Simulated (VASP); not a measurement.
# InSe: the band gap up a ladder of functionals, part 2 of 6

Aim: the band gap of InSe at many levels of theory on one cell, with the cost of each. LASPH is on for some levels and off for others; the table marks which. The start is a computed cell from the Materials Project.

VASP 6.6.1, plane waves and PAW; the level of theory is named at each step.

Still holding for the runs below: Spin-orbit coupling is off here; with elements this heavy it splits and shifts levels by tenths of an eV or more.

So far, least gap on mesh and path (eV): step 2 (bands, level LDA, k 4×4×1) 0.503.

### 3. Bands with PBEsol, k 4×4×1

This step: PBEsol; plane waves and PAW (In_d, Se) (VASP 6.6.1).

PBEsol restores the gradient expansion of exchange and is tuned for the cells of solids.

INCAR

```
SYSTEM = InSe
PREC = Accurate
ENCUT = 400
EDIFF = 1E-06
NELM = 100
ISMEAR = 0
SIGMA = 0.02
LREAL = .FALSE.
ALGO = Normal
GGA = PS
NBANDS = 59
LORBIT = 11
LWAVE = .FALSE.
LCHARG = .FALSE.
KPAR = 2
NCORE = 4
```

POSCAR

```
InSe
1.0
    4.0473293151      0.0000000000      0.0000000000
   -2.0236646576      3.5050900044      0.0000000000
    0.0000000000      0.0000000000     18.0520649100
In Se
4 4
Direct
    0.0000000000      0.0000000000      0.5773936800
    0.0000000000      0.0000000000      0.4226063200
    0.3333333300      0.6666666700      0.9226095100
    0.3333333300      0.6666666700      0.0773904900
    0.6666666700      0.3333333300      0.8530000700
    0.6666666700      0.3333333300      0.1469999300
    0.3333333300      0.6666666700      0.6470157200
    0.3333333300      0.6666666700      0.3529842800
```

KPOINTS

```
Automatic mesh
0
Gamma
4 4 1
0 0 0
```

KPOINTS_OPT

```
Line mode
12
Line-mode
Reciprocal
  0.00000000   0.00000000   0.00000000 GAMMA
  0.50000000   0.00000000   0.00000000 M

  0.50000000   0.00000000   0.00000000 M
  0.33333333   0.33333333   0.00000000 K

  0.33333333   0.33333333   0.00000000 K
  0.00000000   0.00000000   0.00000000 GAMMA

  0.00000000   0.00000000   0.00000000 GAMMA
  0.00000000   0.00000000   0.50000000 A

  0.00000000   0.00000000   0.50000000 A
  0.50000000   0.00000000   0.50000000 L

  0.50000000   0.00000000   0.50000000 L
  0.33333333   0.33333333   0.50000000 H

  0.33333333   0.33333333   0.50000000 H
  0.00000000   0.00000000   0.50000000 A

  0.50000000   0.00000000   0.50000000 L
  0.50000000   0.00000000   0.00000000 M

  0.33333333   0.33333333   0.00000000 K
  0.33333333   0.33333333   0.50000000 H
```

Potentials, in the order of the species: In_d and Se (PBE family, release 64).

Command:

```
mpirun -np 8 vasp_std
```

Numbers of over 12 decimals in the logs are rounded to 6 here.

The program printed:

```text
[banner, memory and clock lines left out]
running    8 mpi-ranks, on    1 nodes
 distrk:  each k-point on    4 cores,    2 groups
 distr:  one band on    4 cores,    1 groups

 POSCAR found type information on POSCAR InSe
 POSCAR found :  2 types and       8 ions
 [... a notice as in an earlier step ...]

 LDA part: xc-table for (Slater+PW92), standard interpolation
 POSCAR, INCAR and KPOINTS ok, starting setup
 FFT: planning ... GRIDC
 FFT: planning ... GRID_SOFT
 FFT: planning ... GRID
 WAVECAR not read
 entering main loop
       N       E                     dE             d eps       ncg     rms          rms(c)
DAV:   1     0.695006772917E+03    0.69501E+03   -0.28443E+04   472   0.117E+03
DAV:   2     0.740328839913E+02   -0.62097E+03   -0.58853E+03   472   0.332E+02
DAV:   3    -0.251739397279E+02   -0.99207E+02   -0.96085E+02   566   0.150E+02
DAV:   4    -0.317180408209E+02   -0.65441E+01   -0.64835E+01   560   0.397E+01
DAV:   5    -0.319627989125E+02   -0.24476E+00   -0.24463E+00   624   0.757E+00    0.942E+00
DAV:   6    -0.310350589162E+02    0.92774E+00   -0.93271E-01   640   0.138E+01    0.562E+00
DAV:   7    -0.309788447585E+02    0.56214E-01   -0.82452E-01   688   0.481E+00    0.128E+00
DAV:   8    -0.309692948291E+02    0.95499E-02   -0.86863E-02   696   0.260E+00    0.958E-01
DAV:   9    -0.309704261624E+02   -0.11313E-02   -0.14987E-02   520   0.410E-01    0.381E-01
DAV:  10    -0.309707449716E+02   -0.31881E-03   -0.10693E-03   720   0.257E-01    0.163E-01
DAV:  11    -0.309709910953E+02   -0.24612E-03   -0.62894E-04   536   0.164E-01    0.418E-02
DAV:  12    -0.309709870797E+02    0.40156E-05   -0.75046E-05   712   0.727E-02    0.349E-02
DAV:  13    -0.309709977012E+02   -0.10621E-04   -0.18357E-05   512   0.160E-02    0.180E-02
DAV:  15    -0.309710004097E+02   -0.37978E-06   -0.79445E-07   448   0.558E-03
   1 F= -.30971000E+02 E0= -.30971000E+02  d E =-.610433E-29
 Start KPOINTS_OPT (optional k-point list driver)
k-point batch [1-4\108]
       N       E                     dE             ncg
DAV:   1     0.941839238147E+03    0.49908E+03      472
DAV:   2    -0.156890869192E+04   -0.25107E+04      472
DAV:   3    -0.200217205104E+04   -0.43326E+03      571
DAV:   4    -0.203043918022E+04   -0.28267E+02      584
DAV:   5    -0.203138349112E+04   -0.94431E+00      608
DAV:   6    -0.203143533532E+04   -0.51844E-01      760
DAV:   7    -0.203143607485E+04   -0.73953E-03      672
DAV:   8    -0.203143610699E+04   -0.32145E-04      752
DAV:   9    -0.203143610777E+04   -0.77838E-06      496
[...]
k-point batch [105-108\108]
       N       E                     dE             ncg
DAV:   1     0.701676876447E+03   -0.80366E+04      472
DAV:   2    -0.173417787066E+04   -0.24359E+04      472
DAV:   3    -0.211892742022E+04   -0.38475E+03      559
DAV:   4    -0.214298537008E+04   -0.24058E+02      600
DAV:   5    -0.214390417806E+04   -0.91881E+00      640
DAV:   6    -0.214394659079E+04   -0.42413E-01      776
DAV:   7    -0.214394714867E+04   -0.55788E-03      704
DAV:   8    -0.214394717402E+04   -0.25349E-04      736
DAV:   9    -0.214394717467E+04   -0.65478E-06      472
```

It took 41 s on 8 MPI ranks of Intel Xeon 6975P-C (Granite Rapids), shared host; peak memory 1.6 GiB.

Parts of OUTCAR (step 3):

```text
The static configuration has the point symmetry D_3h.

 Found      4 irreducible k-points:

   NELECT =      76.0000    total number of electrons

 E-fermi :   3.0765

 k-point     1 :       0.0000    0.0000    0.0000
  band No.  band energies     occupation
    ...
     34       1.9294      2.00000
     35       1.9488      2.00000
     36       1.9785      2.00000
     37       1.9785      2.00000
     38       2.9216      2.00000
     39       3.5434      0.00000
     40       4.3468      0.00000
     41       5.0444      0.00000
     42       5.0844      0.00000
     43       7.3381      0.00000
    ...

 k-point     2 :       0.2500    0.0000    0.0000
  band No.  band energies     occupation
    ...
     34       1.3272      2.00000
     35       1.3928      2.00000
     36       1.4734      2.00000
     37       2.2383      2.00000
     38       2.5527      2.00000
     39       5.0166      0.00000
     40       5.1151      0.00000
     41       5.1973      0.00000
     42       5.4103      0.00000
     43       7.1565      0.00000
    ...

  Total       -0.8936802     -0.8936802     -0.8159087      0.0000000      0.0000000      0.0000000
  in kB       -5.5911108     -5.5911108     -5.1045508      0.0000000      0.0000000      0.0000000
  external PRESSURE =      -5.4289242 kB  Pullay stress =       0.0000000 kB

 POSITION                                       TOTAL-FORCE (eV/Angst)
 -----------------------------------------------------------------------------------
      0.00000      0.00000     10.42315         0.000000     -0.000000     -0.077659
      0.00000      0.00000      7.62892         0.000000     -0.000000      0.077659
     -0.00000      2.33673     16.65501         0.000000     -0.000000      0.078948
     -0.00000      2.33673      1.39706         0.000000      0.000000     -0.078948
      2.02366      1.16836     15.39841         0.000000     -0.000000     -0.034804
      2.02366      1.16836      2.65365        -0.000000     -0.000000      0.034804
     -0.00000      2.33673     11.67997        -0.000000      0.000000      0.034879
     -0.00000      2.33673      6.37210        -0.000000      0.000000     -0.034879
 -----------------------------------------------------------------------------------
    total drift:                                0.000018     -0.000010      0.000000

  FREE ENERGIE OF THE ION-ELECTRON SYSTEM (eV)
  ---------------------------------------------------
  free  energy   TOTEN  =       -30.9710004097 eV

  energy  without entropy=      -30.9710004097  energy(sigma->0) =      -30.97100041

 total charge
# of ion       s       p       d       tot
------------------------------------------
    1        0.856   0.664   9.884  11.403
    2        0.856   0.664   9.884  11.403
    3        0.856   0.664   9.884  11.403
    4        0.856   0.664   9.884  11.403
    5        1.470   2.331   0.021   3.822
    6        1.470   2.331   0.021   3.822
    7        1.470   2.331   0.021   3.822
    8        1.470   2.331   0.021   3.822
--------------------------------------------------
tot          9.303  11.978  39.620  60.901

[... 8 parts as in an earlier step ...]

[... 3 further parts left out ...]
```

The PAW data sets were made with PBE, which is usual practice but a small mismatch for other functionals.

Numbers from this step:

| Quantity | Value |
| --- | --- |
| SCF cycles | 15 |
| free energy (TOTEN) | -30.97 eV |
| Fermi energy | 3.076 eV |
| pressure | -0.5429 GPa |
| least gap on mesh and path | 0.6218 eV |
| least direct gap on mesh and path | 0.6218 eV |

The electronic bands at the labelled points (eV, zero at the valence-band top; v1 is the highest filled band, c1 the lowest empty one):

| point | v4 | v3 | v2 | v1 | c1 | c2 | c3 | c4 |
| --- | --- | --- | --- | --- | --- | --- | --- | --- |
| Γ | -0.97 | -0.94 | -0.94 | 0.00 | 0.62 | 1.43 | 2.12 | 2.16 |
| M | -1.94 | -1.87 | -1.47 | -1.34 | 1.63 | 1.65 | 1.87 | 1.87 |
| K | -1.78 | -1.76 | -1.56 | -1.53 | 2.07 | 2.08 | 2.60 | 2.65 |
| Γ | -0.97 | -0.94 | -0.94 | 0.00 | 0.62 | 1.43 | 2.12 | 2.16 |
| A | -0.96 | -0.96 | -0.58 | -0.57 | 1.11 | 1.12 | 2.15 | 2.15 |
| L | -1.91 | -1.91 | -1.40 | -1.36 | 1.54 | 1.62 | 1.86 | 2.01 |
| H | -1.86 | -1.77 | -1.56 | -1.47 | 2.03 | 2.09 | 2.60 | 2.67 |
| A | -0.96 | -0.96 | -0.58 | -0.57 | 1.11 | 1.12 | 2.15 | 2.15 |
| jump to L | -1.91 | -1.91 | -1.40 | -1.36 | 1.54 | 1.62 | 1.86 | 2.01 |
| M | -1.94 | -1.87 | -1.47 | -1.34 | 1.63 | 1.65 | 1.87 | 1.87 |
| jump to K | -1.78 | -1.76 | -1.56 | -1.53 | 2.07 | 2.08 | 2.60 | 2.65 |
| H | -1.86 | -1.77 | -1.56 | -1.47 | 2.03 | 2.09 | 2.60 | 2.67 |

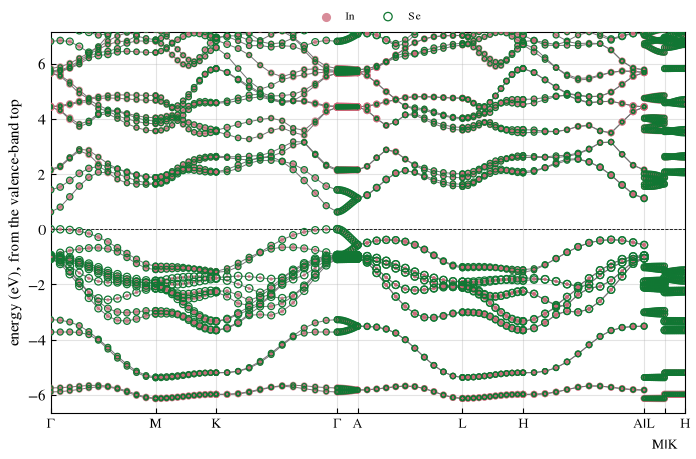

Electronic bands along the path; dots are coloured as in the legend, and their area grows with the weight.

Force by atom:

| atom | x (eV/Å) | y (eV/Å) | z (eV/Å) | size |
| --- | --- | --- | --- | --- |
| In1 | 0.0000 | 0.0000 | -0.0777 | 0.0777 |
| In2 | 0.0000 | 0.0000 | 0.0777 | 0.0777 |
| In3 | 0.0000 | 0.0000 | 0.0789 | 0.0789 |
| In4 | 0.0000 | 0.0000 | -0.0789 | 0.0789 |
| Se5 | 0.0000 | 0.0000 | -0.0348 | 0.0348 |
| Se6 | 0.0000 | 0.0000 | 0.0348 | 0.0348 |
| Se7 | 0.0000 | 0.0000 | 0.0349 | 0.0349 |
| Se8 | 0.0000 | 0.0000 | -0.0349 | 0.0349 |

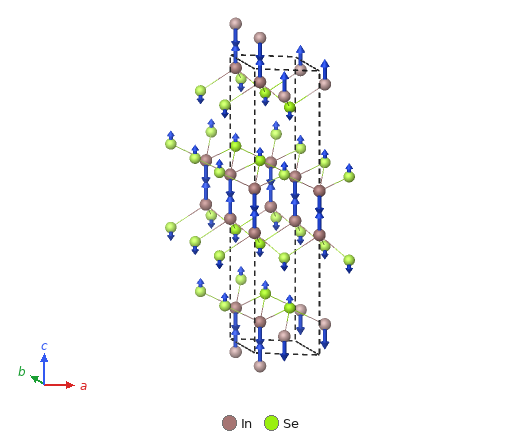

Force as arrows, the longest 0.0789 eV/Å. 1×2×1 cells are drawn. Some periodic images of atoms are drawn too.

The gap is 0.62 eV, direct at Γ. Against LDA that is +0.12 eV; the cost is about the same.

### 4. Bands with r2SCAN, k 4×4×1

This step: r2SCAN; plane waves and PAW (In_d, Se) (VASP 6.6.1).

r2SCAN adds the kinetic-energy density, costs more than a GGA and is run with LASPH.

Changes to INCAR since step 3:

```diff
@@ -9,3 +9,4 @@
 ALGO = Normal
-GGA = PS
+METAGGA = R2SCAN
+LASPH = .TRUE.
 NBANDS = 59
```

POSCAR is that of step 3.

KPOINTS is that of step 3.

KPOINTS_OPT is that of step 3.

Command:

```
mpirun -np 8 vasp_std
```

The program printed:

```text
[banner, memory and clock lines left out]
running    8 mpi-ranks, on    1 nodes
[...]
[... a notice as in an earlier step ...]

 LDA part: xc-table for (None), standard interpolation
 POSCAR, INCAR and KPOINTS ok, starting setup
[...]
entering main loop
       N       E                     dE             d eps       ncg     rms          rms(c)
DAV:   1     0.580094547665E+03    0.58009E+03   -0.29109E+04   472   0.120E+03
DAV:   2    -0.581652416630E+02   -0.63826E+03   -0.60503E+03   472   0.339E+02
DAV:   3    -0.160563679666E+03   -0.10240E+03   -0.99195E+02   558   0.154E+02
DAV:   4    -0.167267767050E+03   -0.67041E+01   -0.66406E+01   560   0.408E+01
[...]
DAV:  12    -0.152804491295E+03    0.70307E-04   -0.24038E-04   496   0.102E-01    0.142E-01
DAV:  13    -0.152804490584E+03    0.71093E-06   -0.59162E-05   664   0.292E-02    0.450E-02
DAV:  14    -0.152804491009E+03   -0.42529E-06   -0.36387E-06   536   0.907E-03
   1 F= -.15280449E+03 E0= -.15280449E+03  d E =-.236683E-26
 Start KPOINTS_OPT (optional k-point list driver)
k-point batch [1-4\108]
       N       E                     dE             ncg
DAV:   1     0.900164594307E+03    0.45741E+03      472
DAV:   2    -0.169392417285E+04   -0.25941E+04      472
DAV:   3    -0.214746425507E+04   -0.45354E+03      560
DAV:   4    -0.217602873124E+04   -0.28564E+02      576
[...]
DAV:   8    -0.217705793053E+04   -0.22535E-04      760
DAV:   9    -0.217705793168E+04   -0.11530E-05      544
DAV:  10    -0.217705793176E+04   -0.80338E-07      384
[...]
k-point batch [105-108\108]
       N       E                     dE             ncg
DAV:   1     0.648790702085E+03   -0.80895E+04      472
DAV:   2    -0.186059181811E+04   -0.25094E+04      472
DAV:   3    -0.226447014037E+04   -0.40388E+03      551
DAV:   4    -0.228923066689E+04   -0.24761E+02      600
DAV:   5    -0.229021038373E+04   -0.97972E+00      656
DAV:   6    -0.229026250685E+04   -0.52123E-01      856
DAV:   7    -0.229026288413E+04   -0.37728E-03      728
DAV:   8    -0.229026290375E+04   -0.19619E-04      760
DAV:   9    -0.229026290442E+04   -0.67039E-06      448
```

Elapsed: 2.1 min, on 8 MPI ranks; peak memory 1.7 GiB; 17 min of CPU time.

OUTCAR, selected parts (step 4):

```text
  Total        0.1774234      0.1774234     -0.1126856     -0.0000000     -0.0000000     -0.0000000
  in kB        1.1100101      1.1100101     -0.7049924     -0.0000000     -0.0000000     -0.0000000
  external PRESSURE =       0.5050093 kB  Pullay stress =       0.0000000 kB

 POSITION                                       TOTAL-FORCE (eV/Angst)
 -----------------------------------------------------------------------------------
      0.00000      0.00000     10.42315         0.000000     -0.000000      0.017831
      0.00000      0.00000      7.62892         0.000000     -0.000000     -0.017831
     -0.00000      2.33673     16.65501         0.000000      0.000000     -0.016725
     -0.00000      2.33673      1.39706         0.000000      0.000000      0.016725
      2.02366      1.16836     15.39841        -0.000000      0.000000     -0.046524
      2.02366      1.16836      2.65365         0.000000      0.000000      0.046524
     -0.00000      2.33673     11.67997        -0.000000     -0.000000      0.046161
     -0.00000      2.33673      6.37210        -0.000000     -0.000000     -0.046161
 -----------------------------------------------------------------------------------
    total drift:                                0.000019     -0.000011      0.000000

  FREE ENERGIE OF THE ION-ELECTRON SYSTEM (eV)
  ---------------------------------------------------
  free  energy   TOTEN  =      -152.8044910089 eV

  energy  without entropy=     -152.8044910089  energy(sigma->0) =     -152.80449101

[... 2 parts as in an earlier step ...]

[... 1 further part left out ...]
[key lines of the parts left out:]
E-fermi :   2.9362
```

The electronic bands at the labelled points (eV, zero at the valence-band top; v1 is the highest filled band, c1 the lowest empty one):

| point | v4 | v3 | v2 | v1 | c1 | c2 | c3 | c4 |
| --- | --- | --- | --- | --- | --- | --- | --- | --- |
| Γ | -1.00 | -1.00 | -0.93 | 0.00 | 1.13 | 1.87 | 2.71 | 2.75 |
| M | -1.98 | -1.94 | -1.49 | -1.36 | 1.97 | 2.07 | 2.19 | 2.29 |
| K | -1.84 | -1.82 | -1.60 | -1.56 | 2.35 | 2.35 | 3.00 | 3.05 |
| Γ | -1.00 | -1.00 | -0.93 | 0.00 | 1.13 | 1.87 | 2.71 | 2.75 |
| A | -1.02 | -1.02 | -0.52 | -0.51 | 1.55 | 1.57 | 2.73 | 2.74 |
| L | -1.98 | -1.97 | -1.42 | -1.38 | 1.92 | 1.98 | 2.26 | 2.38 |
| H | -1.92 | -1.83 | -1.60 | -1.51 | 2.31 | 2.36 | 3.01 | 3.06 |
| A | -1.02 | -1.02 | -0.52 | -0.51 | 1.55 | 1.57 | 2.73 | 2.74 |
| jump to L | -1.98 | -1.97 | -1.42 | -1.38 | 1.92 | 1.98 | 2.26 | 2.38 |
| M | -1.98 | -1.94 | -1.49 | -1.36 | 1.97 | 2.07 | 2.19 | 2.29 |
| jump to K | -1.84 | -1.82 | -1.60 | -1.56 | 2.35 | 2.35 | 3.00 | 3.05 |
| H | -1.92 | -1.83 | -1.60 | -1.51 | 2.31 | 2.36 | 3.01 | 3.06 |

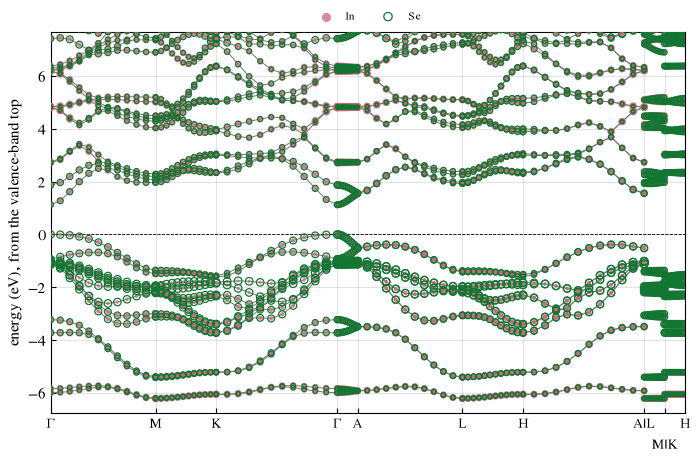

Electronic bands along the path; dots are coloured as in the legend, and their area grows with the weight.

The gap is 1.13 eV, direct at Γ. Against LDA that is +0.62 eV; this run took 3.0 times the core time.

(Part 2 of 6 ends here.)

[Lines on the potential files, build, host, timing and source positions are cut from VASP's logs without a mark.]

[Logs are printed without paths, hosts, clocks, repeated set-up lines and the standing remarks that a program may print on its own settings, such as how far it seeks lower states.]

[Hosts, paths, dates, database ids (printed as entryN), source tags and the programs' standing remarks are cut or masked in the printed files.]

[A measured line is paired with the nearest computed mode of its activity, which favours agreement.]

[In band tables of VASP the shares of atoms and orbitals are scaled to a sum of 1 inside the atoms' spheres.]
